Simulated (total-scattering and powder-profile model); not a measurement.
# Ag₃SI: one structure, two pair distribution functions

Ag₃SI, trigonal, space group R3 (No. 146), a = 6.883 Å and c = 8.430 Å. Both functions were computed from this structure, cut at Q = 35 Å⁻¹.

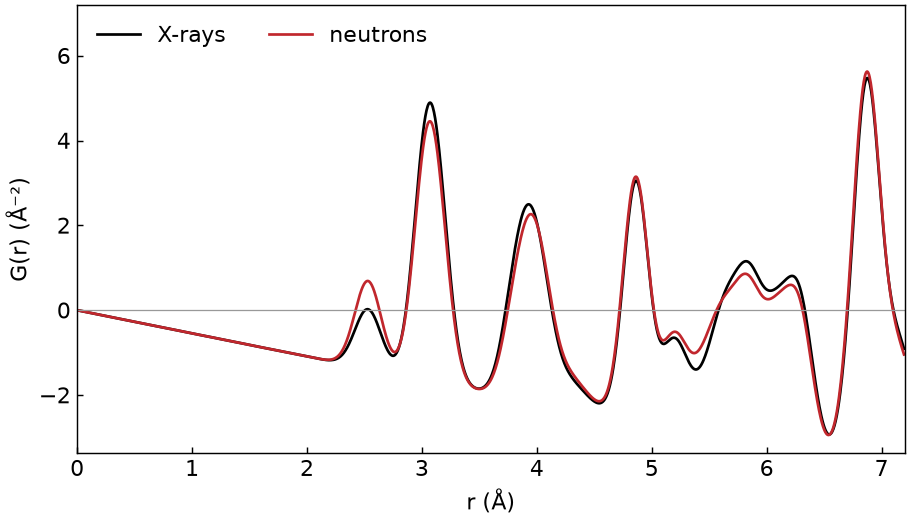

Every pair of atoms contributes at the same distance to both curves, but not with the same weight, since it counts by the product of what both atoms scatter. I–I pairs, nearest at 4.87 Å, have a weight of 1.59 with X-rays and 1.04 with neutrons (1 would be a pair of average scatterers). X-rays weigh atoms by their electrons (I 53, Ag 47 and S 16), neutrons by nuclear scattering lengths (I 5.3 fm, Ag 5.9 fm and S 2.8 fm).
